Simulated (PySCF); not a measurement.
# TMS-CClF2: NMR shifts at several levels of theory, part 1 of 2

How much do the NMR shifts of TMS-CClF2 (`C[Si](C)(C)C(F)(F)Cl`) depend on the level of theory, and what does each level cost?

Programs: PySCF 2.14.0, with density-fitted response routines of our own. Each step states its level of theory. These are calculated values for one molecule in the gas phase, unless marked as measured. Atoms are numbered from 0 throughout.

**What was measured.**

From G. Saielli, R. Bini, A. Bagno, Computational 19F NMR. 2. Organic compounds, RSC Adv. 2014, ESI (exp. from Berger-Braun-Kalinowski 1994 and Everett 1995): ¹⁹F shift of F5, F6 against CFCl3 (phase not stated) -63 ppm.

The results are compared with them further down.

## (1) The starting structure

17 atoms, charge 0, multiplicity 1; geometry from: GFN2-xTB.

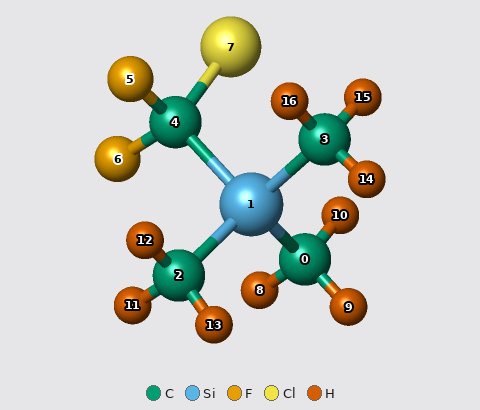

The starting geometry (carbon teal, silicon blue, fluorine amber, chlorine yellow, hydrogen orange), atoms numbered; sticks join atoms by distance.

## (2) Geometry optimisation at PBE0-D3(BJ)/def2-SVP

The job: settings as JSON, then the geometry in Å.

```
{"job": {"xc": "PBE0", "basis": "def2-SVP", "d3": "d3bj", "grid": 1, "kind": "geom"}, "charge": 0, "multiplicity": 1}
C      0.018155    -1.029173    -1.651221
Si    -0.002690    -0.162401     0.037035
C     -1.562093    -0.527061     1.060819
C      1.606911    -0.341538     1.026395
C     -0.130598     1.755942    -0.371868
F     -0.194576     2.511761     0.749259
F     -1.252691     2.060005    -1.064244
Cl     1.263794     2.336330    -1.329677
H     -0.882118    -0.809989    -2.218756
H      0.081525    -2.106416    -1.535577
H      0.868132    -0.711759    -2.248396
H     -2.464387    -0.290334     0.503332
H     -1.578878     0.060584     1.974821
H     -1.611936    -1.574464     1.341445
H      1.741942    -1.361621     1.371389
H      2.473031    -0.078806     0.425858
H      1.605491     0.305020     1.899665
```

The program printed:

```text
step   0  E = -1106.11546517  max force = 0.015996
step   1  E = -1106.11773570  max force = 0.006808
step   2  E = -1106.11815760  max force = 0.001979
step   3  E = -1106.11838440  max force = 0.001882
step   4  E = -1106.11844113  max force = 0.001302
step   5  E = -1106.11849081  max force = 0.000521
step   6  E = -1106.11852033  max force = 0.001146
step   7  E = -1106.11854610  max force = 0.001904
step   8  E = -1106.11857722  max force = 0.001253
step   9  E = -1106.11860780  max force = 0.000239
step  10  E = -1106.11861424  max force = 0.000472
step  11  E = -1106.11862052  max force = 0.000935
step  12  E = -1106.11861363  max force = 0.000997
step  13  E = -1106.11861615  max force = 0.000640
step  14  E = -1106.11862204  max force = 0.000246
optimisation converged
```

It took 3.5 min on 1 thread, shared host.

The steps of the relaxation:

```
step  energy from step 0 (eV)  largest force component (eV/Å)
   0                   0.0000                          0.8225
   1                  -0.0618                          0.3501
   2                  -0.0733                          0.1018
   3                  -0.0794                          0.0968
   4                  -0.0810                          0.0670
   5                  -0.0823                          0.0268
   6                  -0.0831                          0.0589
   7                  -0.0838                          0.0979
   8                  -0.0847                          0.0644
   9                  -0.0855                          0.0123
  10                  -0.0857                          0.0243
  11                  -0.0859                          0.0481
  12                  -0.0857                          0.0513
  13                  -0.0857                          0.0329
  14                  -0.0859                          0.0126
```

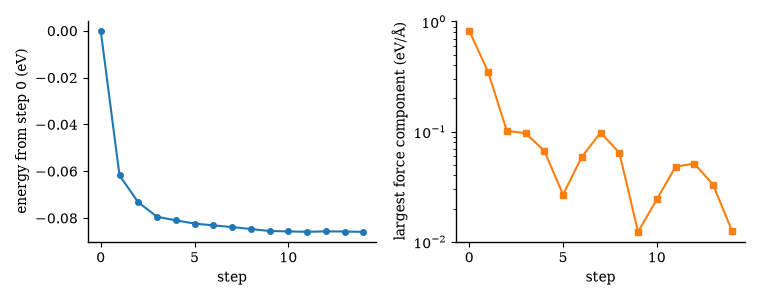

Energy and force, step by step.

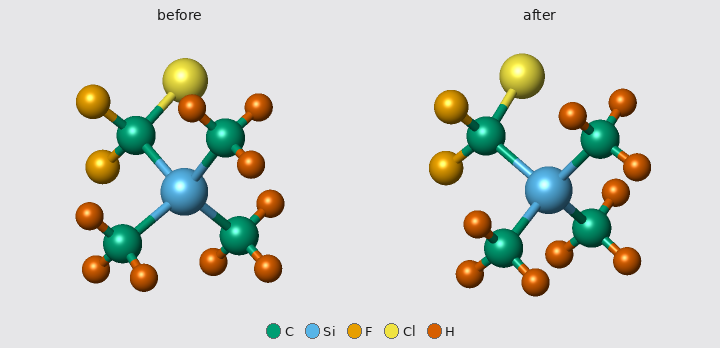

The geometry before (left) and after (right).

Close pairs (by a distance rule), those that changed most:

```
  bond  before (Å)  after (Å)  change (Å)
Si1–C4       1.966      1.936      -0.029
C0–Si1       1.898      1.870      -0.028
Si1–C2       1.901      1.873      -0.028
Si1–C3       1.898      1.870      -0.027
C3–H14       1.085      1.102      +0.016
 C0–H9       1.085      1.101      +0.016
C2–H13       1.085      1.101      +0.016
 C0–H8       1.087      1.101      +0.014
```

The next job starts from the end point, and lists it.

```
                         at the end point                value
  point group (found at 0.08 Å tolerance)                   Cs
rotational constants (GHz, main isotopes)  1.713, 1.099, 1.008
                        dipole moment (D)                 2.70
```

## (3) Nuclear shieldings: CAM-B3LYP/pcSseg-1

The job: settings as JSON, then the geometry in Å.

```
{"job": {"kind": "nmr", "xc": "CAM-B3LYP", "basis": "pcSseg-1", "pop": false}, "charge": 0, "multiplicity": 1}
C     -0.108452    -0.650440    -1.789964
Si     0.008007    -0.119541    -0.000856
C     -1.345078    -0.868733     1.055142
C      1.705946    -0.398307     0.732642
C     -0.309144     1.790153     0.034275
F     -0.273669     2.277204     1.288349
F     -1.515803     2.107410    -0.471339
Cl     0.933245     2.669129    -0.927635
H     -1.092182    -0.392124    -2.211050
H      0.025592    -1.739978    -1.880156
H      0.665629    -0.156566    -2.396194
H     -2.341306    -0.600824     0.671450
H     -1.270399    -0.512145     2.093944
H     -1.266745    -1.967376     1.066251
H      1.953091    -1.471710     0.740281
H      2.475636     0.128176     0.148586
H      1.749665    -0.030943     1.769366
```

With the program's defaults for keys left out, this is: GIAO CAM-B3LYP/pcSseg-1 NMR shielding, non-relativistic, gas phase.

The program printed:

```text
coarse grid: 15344 points
cycle   1  E = -1106.8653363967  dE =  8.159e-01  |g| = 8.909e-01  |ddm| = 3.514e+00
cycle   2  E = -1106.7952587843  dE =  7.008e-02  |g| = 1.166e+00  |ddm| = 1.165e+00
cycle   3  E = -1107.0244043515  dE = -2.291e-01  |g| = 7.167e-02  |ddm| = 6.344e-01
cycle   4  E = -1107.0253243253  dE = -9.200e-04  |g| = 3.810e-02  |ddm| = 7.710e-02
cycle   5  E = -1107.0256235200  dE = -2.992e-04  |g| = 5.739e-03  |ddm| = 3.159e-02
cycle   6  E = -1107.0256320499  dE = -8.530e-06  |g| = 2.183e-03  |ddm| = 8.634e-03
final grid: 140064 points
cycle   7  E = -1107.0858131234  dE = -2.441e-05  |g| = 5.325e-03  |ddm| = 1.473e-02
cycle   8  E = -1107.0858128038  dE =  3.196e-07  |g| = 5.747e-03  |ddm| = 6.850e-03
cycle   9  E = -1107.0858180071  dE = -5.203e-06  |g| = 4.596e-04  |ddm| = 3.399e-03
cycle  10  E = -1107.0858180407  dE = -3.354e-08  |g| = 1.695e-04  |ddm| = 3.970e-04
cycle  11  E = -1107.0858180468  dE = -6.094e-09  |g| = 3.425e-05  |ddm| = 1.479e-04
cycle  12  E = -1107.0858180470  dE = -2.601e-10  |g| = 1.148e-05  |ddm| = 4.513e-05
converged SCF energy = -1107.0858180470

GIAO shielding tensors (ppm)
atom      isotropic    diamagn.    paramagn.     s11        s22        s33       span
  0 C      186.959     254.424     -67.465    182.851    185.959    192.068      9.217
  1 Si     333.383     880.693    -547.311    319.260    339.078    341.810     22.550
  2 C      187.940     254.205     -66.265    184.729    185.915    193.175      8.446
  3 C      186.721     254.427     -67.705    182.924    185.298    191.943      9.019
  4 C       37.614     252.435    -214.821     28.316     38.260     46.267     17.951
  5 F      257.036     474.905    -217.869    163.046    283.040    325.021    161.975
  6 F      257.368     474.854    -217.486    162.738    284.243    325.122    162.384
  7 Cl     613.618    1147.422    -533.804    307.979    508.207   1024.668    716.689
  8 H       31.052      30.521       0.531     26.630     28.808     37.717     11.087
  9 H       31.348      30.484       0.863     26.994     28.380     38.669     11.676
 10 H       30.873      30.351       0.522     26.065     29.590     36.964     10.899
 11 H       31.069      30.653       0.417     26.459     28.973     37.777     11.318
 12 H       31.090      30.689       0.401     26.549     28.930     37.792     11.242
 13 H       31.340      30.485       0.855     27.012     28.494     38.514     11.503
 14 H       31.330      30.488       0.842     27.002     28.376     38.612     11.611
 15 H       30.850      30.366       0.485     25.986     29.654     36.910     10.924
 16 H       31.069      30.567       0.501     26.705     28.744     37.757     11.052
```

Run time: 39 s. Hardware: 1 thread, shared host.

Shifts follow as δ = σ(reference) − σ, with reference shieldings (ppm) from runs at the same level and on the same kind of geometry: ¹H TMS 31.33, ¹³C TMS 182.4, ²⁹Si TMS 343.4, ¹⁹F CFCl3 189.1, ³⁵Cl HCl 939. The references are single molecules in the gas phase, so shifts against H2O, NH3, PH3, H3PO4 or CFCl3 are not on the usual liquid scales and can be off by tens of ppm. Atoms listed in one row are averaged.

```
                           atoms                                               environment  σ (ppm)  δ (ppm)  measured
                              C4  fully substituted sp3 carbon bonded to Cl and 2 F and Si     37.6    144.8         –
                      C0, C2, C3                                methyl carbon bonded to Si    187.2     -4.8         –
H8, H9, H10, H11, H12 and 4 more                  hydrogen on a methyl carbon bonded to Si    31.11     0.21         –
                             Si1                                     silicon bonded to 4 C    333.4     10.0         –
                          F5, F6                                   fluorine of a CF2 group    257.2    -68.1     -63.0
                             Cl7                                      chlorine bonded to C      614      325         –
```

Sources of the measured values: G. Saielli, R. Bini, A. Bagno, Computational 19F NMR. 2. Organic compounds, RSC Adv. 2014, ESI (exp. from Berger-Braun-Kalinowski 1994 and Everett 1995), against CFCl3.

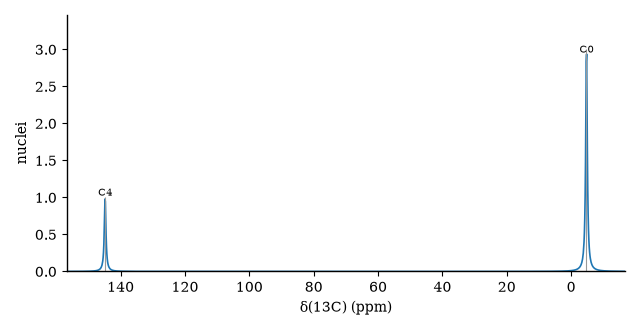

¹³C lines at the computed shifts, without couplings. Lines are broadened to a width of 0.60 ppm (Lorentzian).

## (4) Shielding tensors: LDA/pcSseg-1

The job, as its differences from that of step 3:

```diff
@@ -1,2 +1,2 @@
-{"job": {"kind": "nmr", "xc": "CAM-B3LYP", "basis": "pcSseg-1", "pop": false}, "charge": 0, "multiplicity": 1}
+{"job": {"kind": "nmr", "xc": "LDA", "basis": "pcSseg-1", "pop": false}, "charge": 0, "multiplicity": 1}
 C     -0.108452    -0.650440    -1.789964
```

With the program's defaults for keys left out, this is: GIAO LDA/pcSseg-1 NMR shielding, non-relativistic, gas phase.

The program printed:

```text
coarse grid: 15344 points
cycle   1  E = -1101.5995281762  dE =  5.977e-01  |g| = 9.727e-01  |ddm| = 3.678e+00
cycle   2  E = -1101.1521830969  dE =  4.473e-01  |g| = 1.756e+00  |ddm| = 1.919e+00
cycle   3  E = -1101.7954156982  dE = -6.432e-01  |g| = 2.124e-01  |ddm| = 1.318e+00
cycle   4  E = -1101.8047884812  dE = -9.373e-03  |g| = 6.802e-02  |ddm| = 2.190e-01
cycle   5  E = -1101.8057131404  dE = -9.247e-04  |g| = 1.871e-02  |ddm| = 6.649e-02
cycle   6  E = -1101.8058058835  dE = -9.274e-05  |g| = 3.266e-03  |ddm| = 2.711e-02
cycle   7  E = -1101.8058075923  dE = -1.709e-06  |g| = 9.446e-04  |ddm| = 4.055e-03
final grid: 140064 points
cycle   8  E = -1101.8380240773  dE = -3.829e-05  |g| = 5.784e-03  |ddm| = 2.747e-02
cycle   9  E = -1101.8380085617  dE =  1.552e-05  |g| = 1.058e-02  |ddm| = 1.323e-02
cycle  10  E = -1101.8380309919  dE = -2.243e-05  |g| = 8.243e-04  |ddm| = 8.858e-03
cycle  11  E = -1101.8380311171  dE = -1.252e-07  |g| = 1.843e-04  |ddm| = 7.916e-04
cycle  12  E = -1101.8380311236  dE = -6.517e-09  |g| = 6.717e-05  |ddm| = 2.092e-04
cycle  13  E = -1101.8380311244  dE = -7.485e-10  |g| = 2.473e-05  |ddm| = 7.081e-05
converged SCF energy = -1101.8380311244

GIAO shielding tensors (ppm)
atom      isotropic    diamagn.    paramagn.     s11        s22        s33       span
  0 C      185.317     254.888     -69.572    179.760    183.795    192.395     12.634
  1 Si     309.507     882.579    -573.073    297.231    314.791    316.498     19.267
  2 C      186.683     254.729     -68.046    182.554    183.738    193.757     11.203
  3 C      185.028     254.886     -69.859    179.755    182.993    192.334     12.579
  4 C       25.504     252.856    -227.351     16.973     25.361     34.179     17.207
  5 F      221.554     473.914    -252.361    137.242    234.683    292.735    155.493
  6 F      222.029     473.858    -251.829    136.918    236.191    292.978    156.060
  7 Cl     566.869    1146.717    -579.848    257.167    458.907    984.534    727.367
  8 H       30.549      29.976       0.573     26.099     28.261     37.288     11.189
  9 H       30.849      29.952       0.897     26.468     27.915     38.164     11.696
 10 H       30.376      29.812       0.564     25.574     29.021     36.533     10.959
 11 H       30.596      30.126       0.470     25.936     28.454     37.399     11.463
 12 H       30.618      30.161       0.457     26.027     28.413     37.413     11.385
 13 H       30.848      29.958       0.890     26.477     28.040     38.027     11.550
 14 H       30.827      29.954       0.873     26.476     27.908     38.097     11.621
 15 H       30.353      29.828       0.525     25.498     29.084     36.476     10.978
 16 H       30.566      30.019       0.547     26.175     28.199     37.325     11.150
```

It took 32 s on 1 thread, shared host.

This run: δ C4 155.2, C0 -5.0, Si1 8.9, F5 -82.5, H8 0.21 ppm (means over like atoms).

## (5) Shielding tensors: PBE0/STO-3G

The job, as its differences from that of step 4:

```diff
@@ -1,2 +1,2 @@
-{"job": {"kind": "nmr", "xc": "LDA", "basis": "pcSseg-1", "pop": false}, "charge": 0, "multiplicity": 1}
+{"job": {"kind": "nmr", "xc": "PBE0", "basis": "STO-3G", "pop": true}, "charge": 0, "multiplicity": 1}
 C     -0.108452    -0.650440    -1.789964
```

Method: GIAO PBE0/STO-3G NMR shielding, non-relativistic, gas phase.

The program printed:

```text
coarse grid: 15344 points
cycle   1  E = -1093.4740174603  dE =  2.682e-01  |g| = 7.079e-01  |ddm| = 4.911e+00
cycle   2  E = -1093.4314200886  dE =  4.260e-02  |g| = 8.502e-01  |ddm| = 1.952e+00
cycle   3  E = -1093.6396639568  dE = -2.082e-01  |g| = 4.500e-02  |ddm| = 1.081e+00
cycle   4  E = -1093.6402605446  dE = -5.966e-04  |g| = 1.599e-02  |ddm| = 8.564e-02
cycle   5  E = -1093.6403404805  dE = -7.994e-05  |g| = 1.400e-03  |ddm| = 2.327e-02
cycle   6  E = -1093.6403413273  dE = -8.468e-07  |g| = 3.594e-04  |ddm| = 3.506e-03
final grid: 140064 points
cycle   7  E = -1093.5697429346  dE = -7.583e-06  |g| = 5.030e-03  |ddm| = 1.555e-02
cycle   8  E = -1093.5697440163  dE = -1.082e-06  |g| = 4.733e-03  |ddm| = 1.252e-02
cycle   9  E = -1093.5697507696  dE = -6.753e-06  |g| = 3.481e-04  |ddm| = 6.087e-03
cycle  10  E = -1093.5697508058  dE = -3.616e-08  |g| = 2.478e-05  |ddm| = 4.728e-04
cycle  11  E = -1093.5697508060  dE = -2.342e-10  |g| = 4.259e-06  |ddm| = 5.124e-05
converged SCF energy = -1093.5697508060

GIAO shielding tensors (ppm)
atom      isotropic    diamagn.    paramagn.     s11        s22        s33       span
  0 C      236.335     246.989     -10.654    231.419    237.413    240.172      8.753
  1 Si     530.412     871.648    -341.236    515.976    536.519    538.741     22.766
  2 C      236.019     247.157     -11.138    231.819    237.346    238.891      7.071
  3 C      236.193     247.009     -10.816    231.414    237.457    239.709      8.295
  4 C      124.733     258.568    -133.835    106.645    129.866    137.687     31.042
  5 F      360.861     454.279     -93.418    297.436    347.752    437.393    139.957
  6 F      360.788     454.258     -93.470    297.862    347.540    436.961    139.099
  7 Cl     945.505    1128.455    -182.950    841.191    903.281   1092.043    250.851
  8 H       32.336      30.923       1.413     26.698     29.556     40.755     14.056
  9 H       32.499      30.796       1.703     26.575     29.018     41.904     15.330
 10 H       32.194      30.711       1.483     26.039     30.548     39.996     13.957
 11 H       32.394      31.023       1.371     26.438     29.940     40.805     14.367
 12 H       32.387      31.047       1.339     26.466     29.883     40.811     14.345
 13 H       32.457      30.830       1.627     26.548     29.088     41.735     15.187
 14 H       32.484      30.802       1.682     26.582     29.007     41.863     15.281
 15 H       32.185      30.725       1.460     25.970     30.631     39.954     13.984
 16 H       32.341      30.963       1.378     26.746     29.486     40.789     14.043
```

It took 6.4 s on 1 thread, shared host.

Key values: δ C4 110.0, C0 -1.5, Si1 -12.8, F5 -56.4, H8 0.24 ppm (means over like atoms).

## (6) NMR shieldings: PBE0/6-31G

The job, as its differences from that of step 5:

```diff
@@ -1,2 +1,2 @@
-{"job": {"kind": "nmr", "xc": "PBE0", "basis": "STO-3G", "pop": true}, "charge": 0, "multiplicity": 1}
+{"job": {"kind": "nmr", "xc": "PBE0", "basis": "6-31G", "pop": true}, "charge": 0, "multiplicity": 1}
 C     -0.108452    -0.650440    -1.789964
```

With the program's defaults for keys left out, this is: GIAO PBE0/6-31G NMR shielding, non-relativistic, gas phase.

The program printed:

```text
coarse grid: 15344 points
cycle   1  E = -1106.3007372753  dE =  8.560e-01  |g| = 8.714e-01  |ddm| = 3.703e+00
cycle   2  E = -1106.1240525145  dE =  1.767e-01  |g| = 1.306e+00  |ddm| = 1.809e+00
cycle   3  E = -1106.4767006308  dE = -3.526e-01  |g| = 9.027e-02  |ddm| = 1.044e+00
cycle   4  E = -1106.4786041808  dE = -1.904e-03  |g| = 3.119e-02  |ddm| = 1.015e-01
cycle   5  E = -1106.4788182503  dE = -2.141e-04  |g| = 5.867e-03  |ddm| = 2.995e-02
cycle   6  E = -1106.4788275286  dE = -9.278e-06  |g| = 9.494e-04  |ddm| = 8.773e-03
final grid: 140064 points
cycle   7  E = -1106.4286314080  dE = -1.557e-05  |g| = 9.012e-03  |ddm| = 2.083e-02
cycle   8  E = -1106.4286225471  dE =  8.861e-06  |g| = 1.149e-02  |ddm| = 1.666e-02
cycle   9  E = -1106.4286503895  dE = -2.784e-05  |g| = 9.402e-04  |ddm| = 8.896e-03
cycle  10  E = -1106.4286505610  dE = -1.715e-07  |g| = 1.251e-04  |ddm| = 7.484e-04
cycle  11  E = -1106.4286505640  dE = -3.064e-09  |g| = 4.835e-05  |ddm| = 1.820e-04
cycle  12  E = -1106.4286505647  dE = -6.535e-10  |g| = 8.497e-06  |ddm| = 6.717e-05
converged SCF energy = -1106.4286505647

GIAO shielding tensors (ppm)
atom      isotropic    diamagn.    paramagn.     s11        s22        s33       span
  0 C      203.762     253.866     -50.103    199.316    203.333    208.638      9.322
  1 Si     427.404     879.779    -452.375    424.951    428.244    429.016      4.065
  2 C      204.434     253.830     -49.396    201.307    202.444    209.553      8.246
  3 C      203.519     253.854     -50.335    199.373    202.628    208.557      9.184
  4 C       56.731     255.993    -199.262     48.744     56.285     65.164     16.420
  5 F      252.568     474.764    -222.195    160.258    280.601    316.846    156.589
  6 F      252.738     474.734    -221.996    160.262    281.033    316.921    156.659
  7 Cl     646.217    1145.635    -499.418    352.760    554.806   1031.086    678.326
  8 H       32.310      30.112       2.199     27.220     29.985     39.726     12.506
  9 H       32.690      30.252       2.439     27.703     29.692     40.676     12.973
 10 H       32.198      29.788       2.410     26.855     30.723     39.014     12.159
 11 H       32.374      30.349       2.025     27.121     30.127     39.874     12.753
 12 H       32.390      30.368       2.021     27.203     30.086     39.880     12.676
 13 H       32.734      30.403       2.331     27.696     29.900     40.606     12.910
 14 H       32.664      30.245       2.419     27.697     29.676     40.620     12.923
 15 H       32.176      29.782       2.395     26.786     30.787     38.956     12.170
 16 H       32.325      30.146       2.179     27.288     29.924     39.763     12.475
```

Run time: 13 s. Hardware: 1 thread, shared host.

In short: δ C4 142.8, C0 -4.4, Si1 17.3, F5 -75.3, H8 0.18 ppm (means over like atoms).

(Continued in part 2 of 2.)
